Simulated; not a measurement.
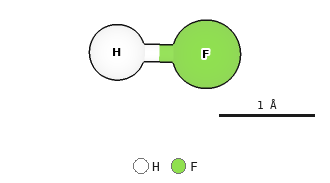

Figure 1. The starting structure (ball-and-stick view, seen at a tilt). Bond lengths as drawn: F–H 0.94 Å.

Geometry relaxation of HF

The run: geometry relaxation of HF. Method and program: RKS PBE0-D4/def2-TZVP.

The input:
```yaml
crystal:
  periodic: [false, false, false]
  atoms:
    - {symbol: H, position_ang: [-0.437358, 0.839805, 0.806338]}
    - {symbol: F, position_ang: [-0.766919, 1.474758, 1.417560]}
basis:
  gaussian: {orbitals: def2-TZVP}
hamiltonian: {xc: pbe0, dispersion: d4}
relax: {f_tol: 0.005, max_steps: 200}
```

Machine: 2 CPU threads, shared host.

Launch command:
```bash
dft run in.yaml --threads 2 --pin off --events-out ev --progress --plain --max-ram 4352MiB
```

Log:
```
Functional definition: PBE0
  name "PBE0"
  cite "Adamo & Barone, J. Chem. Phys. 110, 6158 (1999) doi:10.1063/1.478522"
  cite "Perdew, Burke & Ernzerhof, Phys. Rev. Lett. 77, 3865 (1996) doi:10.1103/PhysRevLett.77.3865"
  parent pbe
  parameter a = 0.25
  parameter kappa = 0.804
  parameter beta = 0.06672455060314922
  exchange = (1 - a)*pbe_x(kappa = kappa, mu = beta*pi^2/3) + a*exact_x
  correlation = pbe_c(beta = beta)
200 factors; their error is unknown
mean field evaluation 1: about -2730.4065 eV, gradient 3.1e1 eV
mean field evaluation 2: about -2729.0684 eV, gradient 4.6e1 eV
mean field evaluation 4: about -2731.7764 eV, gradient 1.3e-1 eV
mean field evaluation 8: about -2731.7891 eV, gradient 1.1e-2 eV
mean field -2731.78909751 eV, -100.3913976605 hartree, gradient 6.9e-6 eV, S^2 0.000000; 0 other end points of the search recorded, 0 dependent functions left out
the calculation of the forces begins
reference -2731.78910625 eV, -100.3913979816 hartree; 5, 5 occupied and 32, 32 virtual orbitals, 200 factors
relax step   1: F+E_penalty+E_count = -2731.79061765 eV  Δ(F+E_penalty+E_count) = +0.000e0 eV  max|allowed force component| = 7.937e-1 eV/Å  Δτ_max = 0.0000 Å  (21 SCF iters, accepted)
these checks for a lower state are left out or cut short: starts, cluster_reference, orbital_swaps, neighbouring_geometries, increment
200 factors; their error is unknown
mean field evaluation 16: about -2731.7884 eV, gradient 2.9e-3 eV
mean field -2731.80109952 eV, -100.3918387261 hartree, gradient 2.4e-5 eV, S^2 0.000000; 0 other end points of the search recorded, 0 dependent functions left out
the calculation of the forces begins
reference -2731.80110802 eV, -100.3918390386 hartree; 5, 5 occupied and 32, 32 virtual orbitals, 200 factors
relax step   2: F+E_penalty+E_count = -2731.80261428 eV  Δ(F+E_penalty+E_count) = -1.200e-2 eV  max|allowed force component| = 1.800e-1 eV/Å  Δτ_max = 0.0082 Å  (25 SCF iters, accepted)
these checks for a lower state are left out or cut short: starts, cluster_reference, orbital_swaps, neighbouring_geometries, increment
200 factors; their error is unknown
mean field -2731.80169819 eV, -100.3918607268 hartree, gradient 2.5e-5 eV, S^2 0.000000; 0 other end points of the search recorded, 0 dependent functions left out
the calculation of the forces begins
reference -2731.80170662 eV, -100.3918610367 hartree; 5, 5 occupied and 32, 32 virtual orbitals, 200 factors
relax step   3: F+E_penalty+E_count = -2731.80321140 eV  Δ(F+E_penalty+E_count) = -5.971e-4 eV  max|allowed force component| = 1.014e-2 eV/Å  Δτ_max = 0.0024 Å  (25 SCF iters, accepted)
these checks for a lower state are left out or cut short: starts, cluster_reference, orbital_swaps, neighbouring_geometries, increment
200 factors; their error is unknown
mean field evaluation 32: about -2731.7890 eV, gradient 2.0e-5 eV
mean field -2731.80169944 eV, -100.3918607727 hartree, gradient 2.5e-5 eV, S^2 0.000000; 0 other end points of the search recorded, 0 dependent functions left out
the calculation of the forces begins
reference -2731.80170788 eV, -100.3918610828 hartree; 5, 5 occupied and 32, 32 virtual orbitals, 200 factors
relax step   4: F+E_penalty+E_count = -2731.80321277 eV  Δ(F+E_penalty+E_count) = -1.372e-6 eV  max|allowed force component| = 5.184e-3 eV/Å  Δτ_max = 0.0002 Å  (25 SCF iters, accepted)
these checks for a lower state are left out or cut short: starts, cluster_reference, orbital_swaps, neighbouring_geometries, increment
200 factors; their error is unknown
mean field -2731.80169997 eV, -100.3918607921 hartree, gradient 2.5e-5 eV, S^2 0.000000; 0 other end points of the search recorded, 0 dependent functions left out
the calculation of the forces begins
reference -2731.80170840 eV, -100.3918611022 hartree; 5, 5 occupied and 32, 32 virtual orbitals, 200 factors
relax step   5: F+E_penalty+E_count = -2731.80321326 eV  Δ(F+E_penalty+E_count) = -4.864e-7 eV  max|allowed force component| = 2.177e-6 eV/Å  Δτ_max = 0.0001 Å  (25 SCF iters, accepted)
200 factors; their error is unknown
mean field evaluation 64: about -2731.8017 eV, gradient 1.7e-4 eV
```

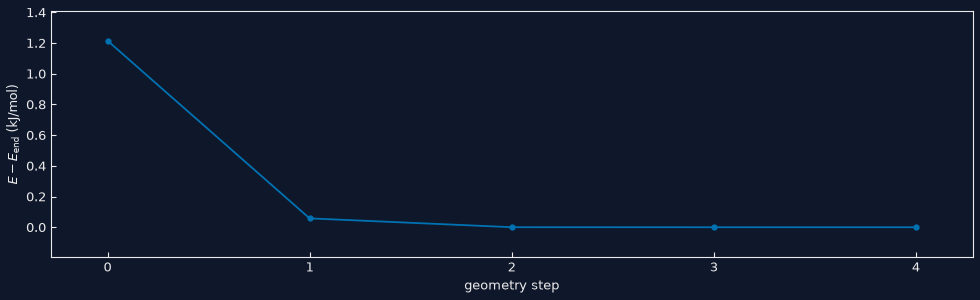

Figure 2. Progress of the relaxation, step by step (the first geometry is step 0 here and step 1 in the log). The largest moves after the best rigid fit, 0.010 Å, are those of H1 and F2. By element the largest moves are H 0.010 Å, F 0.010 Å. Among the contacts that change: H1–F2 0.941 → 0.920 Å. After 4 geometry steps the energy has fallen by 1.22 kJ/mol. The largest force component goes from 0.79 to under 0.0001 eV/Å. (Atoms are counted from 1 in the order of the input.)

```
mean field -2731.80169997 eV, -100.3918607921 hartree, gradient 2.5e-5 eV, S^2 0.000000; 1 other end points of the search recorded, 0 dependent functions left out
the calculation of the forces begins
reference -2731.80170840 eV, -100.3918611022 hartree; 5, 5 occupied and 32, 32 virtual orbitals, 200 factors
Total energy: -2731.80322170 eV, -100.3919167147 hartree
Atom 0 at    -0.441016     0.846852     0.813122 Å, force    -0.000001     0.000002     0.000002 eV/Å
Atom 1 at    -0.763261     1.467711     1.410776 Å, force     0.000001    -0.000002    -0.000002 eV/Å
Dipole moment:     0.140387    -0.270479    -0.260370 e Å
```

Trajectory as extended XYZ (Å, eV, eV/Å), 5 frames, from step=1 to step=5:
```
2
Properties=species:S:1:pos:R:3:forces:R:3 step=1 energy=-2731.79062
H    -0.4374    0.8398    0.8063   -0.4120   0.7937   0.7640
F    -0.7669    1.4748    1.4176    0.4120  -0.7937  -0.7640
2
Properties=species:S:1:pos:R:3:forces:R:3 step=2 energy=-2731.80261
H    -0.4402    0.8453    0.8117   -0.0934   0.1800   0.1733
F    -0.7640    1.4692    1.4122    0.0934  -0.1800  -0.1733
2
Properties=species:S:1:pos:R:3:forces:R:3 step=3 energy=-2731.80321
H    -0.4411    0.8469    0.8132    0.0053  -0.0101  -0.0098
F    -0.7632    1.4676    1.4107   -0.0053   0.0101   0.0098
2
Properties=species:S:1:pos:R:3:forces:R:3 step=4 energy=-2731.80321
H    -0.4410    0.8468    0.8131   -0.0027   0.0052   0.0050
F    -0.7633    1.4678    1.4108    0.0027  -0.0052  -0.0050
2
Properties=species:S:1:pos:R:3:forces:R:3 step=5 energy=-2731.80321
H    -0.4410    0.8469    0.8131    0.0000   0.0000   0.0000
F    -0.7633    1.4677    1.4108    0.0000   0.0000   0.0000
```

Key numbers:

```csv
quantity,value
outcome,converged
total energy,−2731.8032 eV
mean-field energy,−2731.8017 eV
dispersion energy,−0.0015 eV
SCF solution under orbital rotations,stable
largest force (length of the vector) at the end,under 0.001 eV/Å
dipole moment,1.93 D
wall time,1.1 s (CPU time 1.7 s)
peak memory,0.29 GiB
```
